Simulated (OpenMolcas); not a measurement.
**Mn⁴⁺: multiconfigurational calculation**

System: Mn⁴⁺, among 6 point charges of −1 e at 1.76 Å, trigonal antiprism (D3d), axial distortion 1.18, whose field is part of the energies.
Method: state-averaged CASSCF, active space 3 electrons in the shell 3d, basis ANO-RCC-VDZP, DKH2 scalar Hamiltonian, spin-orbit coupling by RASSI with atomic mean-field integrals (OpenMolcas).

**Input**
```
&GATEWAY
Coord
1

Mn 0.0 0.0 0.0
Basis=ANO-RCC-VDZP
Group=XYZ
NoMove
AngMom=0.0 0.0 0.0
AMFI
XField
3 Angstrom 0
0.000000 1.589712 0.755258 -1.000000
1.376731 -0.794856 0.755258 -1.000000
1.376731 0.794856 -0.755258 -1.000000
&SEWARD
&RASSCF
FileOrb=start.orb
Symmetry=1
Spin=4
nActEl=3 0 0
Inactive=3 6
Ras2=5 0
CIRoot=10 10 1
SDav=10
CIMx=300
Iter=120 100
PrWF=0.3
OrbListing=Nothing
MaxOrb=0
>>> COPY $Project.JobIph JOB001
&RASSCF
FileOrb=start.orb
Symmetry=1
Spin=2
nActEl=3 0 0
Inactive=3 6
Ras2=5 0
CIRoot=40 40 1
SDav=40
CIMx=300
Iter=120 100
PrWF=0.3
OrbListing=Nothing
MaxOrb=0
>>> COPY $Project.JobIph JOB002
&RASSI
NrOfJobIphs=2 10 40
1 2 3 4 5 6 7 8 9 10
1 2 3 4 5 6 7 8 9 10 11 12 13 14 15 16 17 18 19 20 21 22 23 24 25 26 27
28 29 30 31 32 33 34 35 36 37 38 39 40
IphNames
JOB001
JOB002
EJob
SpinOrbit
DIPRint=1.0
SOCoupling=1000.0
Subsets=2
Property=9
'ANGMOM' 1 'ANGMOM' 2 'ANGMOM' 3 'MLTPL  1' 1 'MLTPL  1' 2 'MLTPL  1' 3
'AMFI' 1 'AMFI' 2 'AMFI' 3
SOProperty=3
'ANGMOM' 1 'ANGMOM' 2 'ANGMOM' 3
```

The file start.orb holds starting orbitals from an earlier step. A driver script formed the levels outside the program, from RASSI's spin-orbit matrix and the active-space energies, averaged over the components of each term or state.

Run as:
```bash
OMP_NUM_THREADS=1 MOLCAS_MEM=1689 MOLCAS_PROJECT=a pymolcas a.inp > a.log  # once for each step of the input, in one work folder
```

**The program's output (extracts)**
```
--- SEWARD ---
Basis set label: MN.ANO-RCC...5S4P2D1F.

      Electronic valence basis set:
      ------------------
      Associated Effective Charge  25.000000 au
      Associated Actual Charge     25.000000 au
      Nuclear Model: Point charge

      Shell  nPrim  nBasis  Cartesian Spherical Contaminant
         s      21       5        X
         p      15       4        X
         d      10       2                 X
         f       6       1                 X
                  Relativistic Douglas-Kroll-Hess integrals:
                    - DKH order of Hamiltonian: 2
                    - DKH order of Properties : 0
                  Atomic mean-field integrals
--- RASSCF ---
Wave function specifications:
      -----------------------------

      Number of closed shell electrons          18
      Number of electrons in active shells       3
      Max number of holes in RAS1 space          0
      Max nr of electrons in RAS3 space          0
      Number of inactive orbitals                9
      Number of active orbitals                  5
      Number of secondary orbitals              20
      Spin quantum number                      1.5
      State symmetry                             1
Orbital specifications:
      -----------------------

      Symmetry species                           1   2
                                                ag  au
      Frozen orbitals                            0   0
      Inactive orbitals                          3   6
      Active orbitals                            5   0
      RAS1 orbitals                              0   0
      RAS2 orbitals                              5   0
      RAS3 orbitals                              0   0
      Secondary orbitals                         7  13
      Deleted orbitals                           0   0
      Number of basis functions                 15  19
      Number of CSFs                            10
      Number of root(s) required                10
      Iter CI   SX   CI       RASSCF       Energy    max ROT     max BLB   max BLB  Level Ln srch  Step   QN
          iter iter root      energy       change     param      element    value   shift minimum  type update
 Nr of preliminary CI iterations:   1
      Total energies have been shifted. Add                -1000.00 au
        1   1    7    0  -160.33670518    0.00E+00   2.36E-01*   5  11 2 -5.99E-01*  0.00   0.00    SX    NO
        2   1    6    0  -160.72759525   -3.91E-01* -4.32E-02    6  12 2  2.13E-01*  0.00   0.00    SX    NO
        3   1    6    0  -160.74069278   -1.31E-02* -2.83E-02    4  10 2 -4.38E-02*  0.00   0.00    SX    NO
        4   1    6    0  -160.74260728   -1.91E-03* -1.23E-02    6  12 2  2.35E-02*  0.00   0.00    SX    NO
        5   1    6    0  -160.74297990   -3.73E-04*  4.02E-03    5  11 2 -1.03E-02*  0.00   0.68    QN   YES
        6   1    4    0  -160.74308967   -1.10E-04*  7.18E-04    4  10 2 -2.83E-04*  0.00   1.02    QN   YES
        7   1    4    0  -160.74308985   -1.83E-07* -3.19E-04    6   9 1  2.12E-04*  0.00   0.61    QN   YES
        8   1    3    0  -160.74308998   -1.28E-07*  3.10E-06    6  12 2  4.89E-06   0.00   1.00    QN   YES
        9   1    2    0  -160.74308998   -1.25E-11   7.28E-07    6  10 1  4.08E-07   0.00   0.87    QN   YES
      Convergence after  9 iterations
       10   1    2    0  -160.74308998   -6.82E-13   7.28E-07    5  11 2 -6.73E-08   0.00   0.87    QN   YES
      Natural orbitals and occupation numbers for root  1
      sym 1:   0.968978   0.031022   1.000000   0.031022   0.968978
      Natural orbitals and occupation numbers for root  2
      sym 1:   0.500000   0.500000   1.000000   0.500000   0.500000
      Natural orbitals and occupation numbers for root  3
      sym 1:   0.193404   1.000000   0.806596   0.806596   0.193404
::    RASSCF root number  1 Total energy:  -1160.78433696
::    RASSCF root number  2 Total energy:  -1160.77716773
::    RASSCF root number  3 Total energy:  -1160.77127004
::    RASSCF root number  4 Total energy:  -1160.77127004
::    RASSCF root number  5 Total energy:  -1160.76566394
::    RASSCF root number  6 Total energy:  -1160.76566394
::    RASSCF root number  7 Total energy:  -1160.76283415
::    RASSCF root number  8 Total energy:  -1160.69267831
::    RASSCF root number  9 Total energy:  -1160.67000737
::    RASSCF root number 10 Total energy:  -1160.67000737
--- RASSCF ---
Wave function specifications:
      -----------------------------

      Number of closed shell electrons          18
      Number of electrons in active shells       3
      Max number of holes in RAS1 space          0
      Max nr of electrons in RAS3 space          0
      Number of inactive orbitals                9
      Number of active orbitals                  5
      Number of secondary orbitals              20
      Spin quantum number                      0.5
      State symmetry                             1
Orbital specifications:
      -----------------------

      Symmetry species                           1   2
                                                ag  au
      Frozen orbitals                            0   0
      Inactive orbitals                          3   6
      Active orbitals                            5   0
      RAS1 orbitals                              0   0
      RAS2 orbitals                              5   0
      RAS3 orbitals                              0   0
      Secondary orbitals                         7  13
      Deleted orbitals                           0   0
      Number of basis functions                 15  19
      Number of CSFs                            40
      Number of root(s) required                40
      Iter CI   SX   CI       RASSCF       Energy    max ROT     max BLB   max BLB  Level Ln srch  Step   QN
          iter iter root      energy       change     param      element    value   shift minimum  type update
 Nr of preliminary CI iterations:   1
      Total energies have been shifted. Add                -1000.00 au
        1   1    5    0  -160.60978927    0.00E+00   1.43E-02    8  15 1 -1.22E-02*  0.00   0.00    SX    NO
        2   1    6    0  -160.61044700   -6.58E-04* -4.37E-03    5  10 2 -1.18E-02*  0.00   0.00    SX    NO
        3   1    5    0  -160.61052447   -7.75E-05* -2.10E-03    5  10 2  4.55E-03*  0.00   0.00    SX    NO
        4   1    5    0  -160.61053982   -1.54E-05*  9.35E-04    5  10 2 -2.10E-03*  0.00   0.00    SX    NO
        5   1    5    0  -160.61054302   -3.20E-06* -2.88E-04    5  10 2  9.46E-04*  0.00   0.68    QN   YES
        6   1    4    0  -160.61054389   -8.74E-07* -3.48E-05    6   9 1  1.40E-05   0.00   1.00    QN   YES
        7   1    3    0  -160.61054389   -8.13E-10  -1.22E-05    6  10 1 -7.79E-06   0.00   0.64    QN   YES
      Convergence after  7 iterations
        8   1    3    0  -160.61054389   -3.82E-10  -1.22E-05    6  10 1  3.52E-08   0.00   0.64    QN   YES
      Natural orbitals and occupation numbers for root  1
      sym 1:   1.126427   0.666631   0.787361   0.188022   0.231558
      Natural orbitals and occupation numbers for root  2
      sym 1:   1.126298   0.227361   0.190713   0.783070   0.672558
      Natural orbitals and occupation numbers for root  3
      sym 1:   0.871265   0.754030   0.391666   0.356564   0.626476
::    RASSCF root number  1 Total energy:  -1160.68493316
::    RASSCF root number  2 Total energy:  -1160.68493316
::    RASSCF root number  3 Total energy:  -1160.68362802
::    RASSCF root number  4 Total energy:  -1160.68362802
::    RASSCF root number  5 Total energy:  -1160.68278283
::    RASSCF root number  6 Total energy:  -1160.68230363
::    RASSCF root number  7 Total energy:  -1160.67797743
::    RASSCF root number  8 Total energy:  -1160.67426888
::    RASSCF root number  9 Total energy:  -1160.67426888
::    RASSCF root number 10 Total energy:  -1160.66050388
::    RASSCF root number 11 Total energy:  -1160.66050388
::    RASSCF root number 12 Total energy:  -1160.65669040
::    RASSCF root number 13 Total energy:  -1160.65598213
::    RASSCF root number 14 Total energy:  -1160.65598213
::    RASSCF root number 15 Total energy:  -1160.65124929
::    RASSCF root number 16 Total energy:  -1160.65124929
::    RASSCF root number 17 Total energy:  -1160.65057620
::    RASSCF root number 18 Total energy:  -1160.65012371
::    RASSCF root number 19 Total energy:  -1160.64459568
::    RASSCF root number 20 Total energy:  -1160.64459568
::    RASSCF root number 21 Total energy:  -1160.64042074
::    RASSCF root number 22 Total energy:  -1160.63916026
::    RASSCF root number 23 Total energy:  -1160.63916026
::    RASSCF root number 24 Total energy:  -1160.62950270
::    RASSCF root number 25 Total energy:  -1160.62950269
::    RASSCF root number 26 Total energy:  -1160.62828298
::    RASSCF root number 27 Total energy:  -1160.62646437
::    RASSCF root number 28 Total energy:  -1160.62646436
::    RASSCF root number 29 Total energy:  -1160.56043668
::    RASSCF root number 30 Total energy:  -1160.55886201
--- RASSI ---
SPIN-FREE ENERGIES:
  (Shifted by EMIN (a.u.) =      -1160.7843369564)

 SF State       Relative EMIN(au)   Rel lowest level(eV)    D:o, cm**(-1)      L_eff

     1             0.0000000000        0.0000000000              0.0000         3.0
     2             0.0071692257        0.1950845709           1573.4632         3.0
     3             0.0130669196        0.3555689958           2867.8574         3.0
     4             0.0130669201        0.3555690097           2867.8575         3.0
     5             0.0186730197        0.5081187516           4098.2541         3.0
     6             0.0186730197        0.5081187516           4098.2541         3.0
     7             0.0215028101        0.5851212699           4719.3213         3.0
     8             0.0916586489        2.4941588986          20116.7482         1.1
    11             0.0994037952        2.7049150667          21816.6113         4.1
    12             0.0994037952        2.7049150667          21816.6113         4.1
    13             0.1007089329        2.7404296725          22103.0559         4.0
    14             0.1007089329        2.7404296725          22103.0559         4.0
    15             0.1015541228        2.7634284591          22288.5537         4.2
    16             0.1020333259        2.7764682407          22393.7266         4.0
    17             0.1063595313        2.8941902879          23343.2189         4.0
    18             0.1100680721        2.9951048229          24157.1495         4.0
    19             0.1100680721        2.9951048229          24157.1495         4.0
    10             0.1143295907        3.1110666521          25092.4448         1.1
     9             0.1143295907        3.1110666521          25092.4448         1.1
    20             0.1238330755        3.3696696469          27178.2186         3.8
    21             0.1238330755        3.3696696469          27178.2186         3.8
    22             0.1276465538        3.4734396774          28015.1803         4.8
    23             0.1283548305        3.4927128681          28170.6291         4.7
    24             0.1283548310        3.4927128838          28170.6292         4.7
    25             0.1330876626        3.6214997908          29209.3657         3.6
    26             0.1330876626        3.6214997908          29209.3657         3.6
    27             0.1337607547        3.6398155595          29357.0923         4.8
    28             0.1342132432        3.6521284009          29456.4021         4.6
    29             0.1397412736        3.8025537699          30669.6645         2.7
    30             0.1397412736        3.8025537699          30669.6645         2.7
    31             0.1439162180        3.9161597943          31585.9589         2.2
    32             0.1451766941        3.9504590976          31862.6014         4.6
    33             0.1451766941        3.9504590976          31862.6014         4.6
    34             0.1548342613        4.2132548876          33982.1924         3.2
    35             0.1548342619        4.2132549041          33982.1925         3.2
    36             0.1560539729        4.2464449311          34249.8882         2.3
    37             0.1578725908        4.2959320471          34649.0287         4.2
    38             0.1578725916        4.2959320672          34649.0288         4.2
    39             0.2239002755        6.0926368780          49140.4304         3.0
    40             0.2254749431        6.1354857660          49486.0300         3.0
Eigenvalues of complex Hamiltonian:
   -----------------------------------
  (Shifted by EMIN (a.u.) =      -1160.7843369564)

 SO State       Relative EMIN(au)   Rel lowest level(eV)    D:o, cm**(-1)     J-value

     1            -0.0009932358        0.0000000000              0.0000         2.0
     2            -0.0009932358        0.0000000000              0.0000         2.0
     3            -0.0004784652        0.0140076219            112.9791         2.3
     4            -0.0004784652        0.0140076219            112.9791         2.3
     5             0.0069513088        0.2161820705           1743.6260         1.8
     6             0.0069513088        0.2161820705           1743.6260         1.8
     7             0.0075318598        0.2319796689           1871.0422         1.7
     8             0.0075318598        0.2319796689           1871.0422         1.7
     9             0.0115810381        0.3421634239           2759.7341         2.3
    10             0.0115810381        0.3421634239           2759.7341         2.3
    11             0.0122796675        0.3611740979           2913.0656         2.6
    12             0.0122796675        0.3611740979           2913.0656         2.6
    13             0.0129534464        0.3795085558           3060.9429         3.0
    14             0.0129534464        0.3795085558           3060.9429         3.0
    15             0.0130170675        0.3812397742           3074.9061         3.0
    16             0.0130170675        0.3812397742           3074.9061         3.0
    17             0.0179603278        0.5157527379           4159.8264         2.5
    18             0.0179603278        0.5157527379           4159.8264         2.5
    19             0.0185577399        0.5320091497           4290.9432         3.1
    20             0.0185577399        0.5320091497           4290.9432         3.1
    21             0.0190301306        0.5448635570           4394.6210         3.1
    22             0.0190301306        0.5448635570           4394.6210         3.1
    23             0.0197108366        0.5633865105           4544.0187         3.2
    24             0.0197108366        0.5633865105           4544.0187         3.2
    25             0.0222844261        0.6334174484           5108.8563         3.4
    26             0.0222844261        0.6334174484           5108.8563         3.4
    27             0.0228301939        0.6482685454           5228.6384         3.9
    28             0.0228301939        0.6482685454           5228.6384         3.9
    29             0.0913419134        2.5125674074          20265.2228         1.4
    30             0.0913419134        2.5125674074          20265.2228         1.4
    31             0.0914510309        2.5155366452          20289.1713         1.9
    32             0.0914510309        2.5155366452          20289.1713         1.9
    33             0.0980125251        2.6940840008          21729.2529         3.4
    34             0.0980125251        2.6940840008          21729.2529         3.4
    35             0.0991512332        2.7250698258          21979.1704         3.6
    36             0.0991512332        2.7250698258          21979.1704         3.6
    37             0.0998684803        2.7445871132          22136.5880         3.2
    38             0.0998684803        2.7445871132          22136.5880         3.2
    39             0.1012335288        2.7817319762          22436.1815         3.9
    40             0.1012335288        2.7817319762          22436.1815         3.9
    41             0.1014407157        2.7873698181          22481.6537         4.1
Weights of the five most important spin-orbit-free states for each spin-orbit state.

 SO State  Total energy (au)           Spin-free states, spin, and weights
 -------------------------------------------------------------------------------------------------------
    1        -0.000993       1 1.5  0.8987    2 1.5  0.0882    3 1.5  0.0059    4 1.5  0.0059    7 1.5  0.0004
    2        -0.000993       1 1.5  0.8987    2 1.5  0.0882    3 1.5  0.0059    4 1.5  0.0059    7 1.5  0.0004
    3        -0.000478       1 1.5  0.9633    3 1.5  0.0119    4 1.5  0.0119    2 1.5  0.0117    6 1.5  0.0003
    4        -0.000478       1 1.5  0.9633    3 1.5  0.0119    4 1.5  0.0119    2 1.5  0.0117    6 1.5  0.0003
    5         0.006951       2 1.5  0.9585    1 1.5  0.0113    3 1.5  0.0101    4 1.5  0.0101    6 1.5  0.0037
    6         0.006951       2 1.5  0.9585    1 1.5  0.0113    3 1.5  0.0101    4 1.5  0.0101    6 1.5  0.0037
    7         0.007532       2 1.5  0.8826    1 1.5  0.0907    7 1.5  0.0151    5 1.5  0.0043    6 1.5  0.0043
    8         0.007532       2 1.5  0.8826    1 1.5  0.0907    7 1.5  0.0151    5 1.5  0.0043    6 1.5  0.0043
    9         0.011581       3 1.5  0.4156    4 1.5  0.4156    5 1.5  0.0776    6 1.5  0.0776    7 1.5  0.0083
   10         0.011581       3 1.5  0.4156    4 1.5  0.4156    5 1.5  0.0776    6 1.5  0.0776    7 1.5  0.0083
   11         0.012280       3 1.5  0.4370    4 1.5  0.4370    6 1.5  0.0501    5 1.5  0.0501    1 1.5  0.0090
   12         0.012280       3 1.5  0.4370    4 1.5  0.4370    6 1.5  0.0501    5 1.5  0.0501    1 1.5  0.0090
```

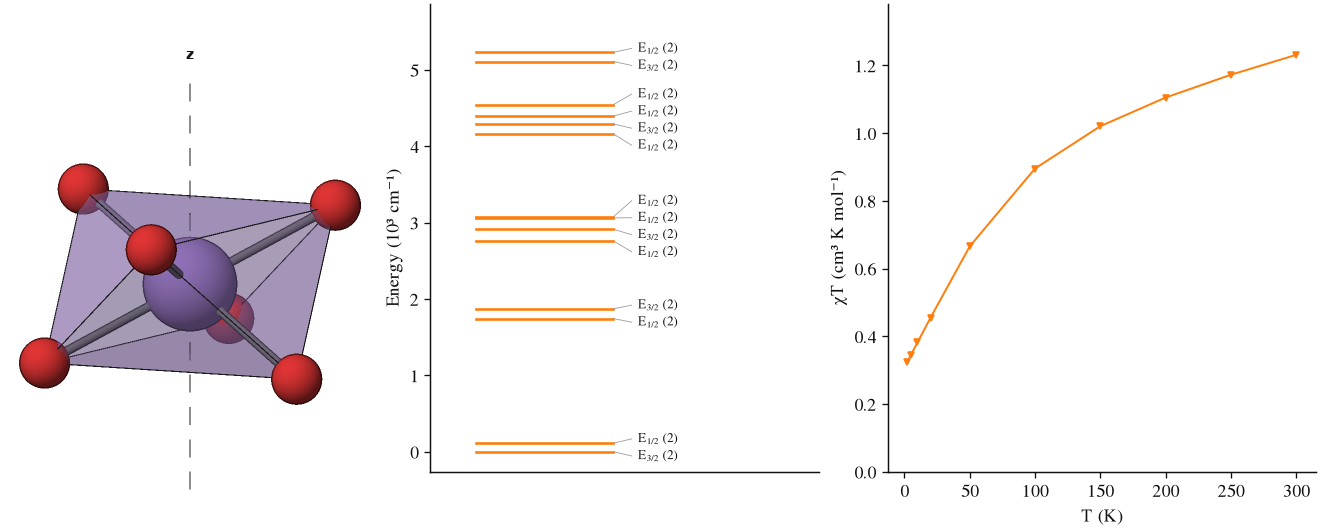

Mn⁴⁺ (3d³) among 6 point charges of −1 e at 1.76 Å, arranged as: trigonal antiprism (D3d), axial distortion 1.18, with its levels and susceptibility. Labels give the representation in O, Td, D4 or D3 as the site allows (double group for half-integer spin) where it could be assigned and, in brackets, the degeneracy; spin-free states, where drawn, share the zero of the spin-orbit levels. Powder susceptibility by Van Vleck's formula. The ground level is E₃/₂, a Kramers doublet, 100 % from states of spin multiplicity 4. Its principal g values are 0.00, 0.00 and 3.14, easy-axis. The next level lies at 113 cm⁻¹ (E₁/₂). χT is 0.323 cm³ K mol⁻¹ at 2 K and 1.23 at 300 K, an effective moment of 3.14 μB.

**Results in brief**

```tsv
quantity	value
outcome	converged
energy of the lowest spin-free term	−1160.78434 hartree
energy of the lowest spin-orbit level	−1160.78533 hartree
largest spread among components of a term	0.0 cm⁻¹
hardware	1 thread of Arm Neoverse V1, 24 GiB of memory available, shared host
wall time	10 s
```

**Remarks**

Without dynamic correlation the splittings between terms come out too large, often by 20 to 50 %. Caveats: point charges lack covalency, field too small at true ligand charges.
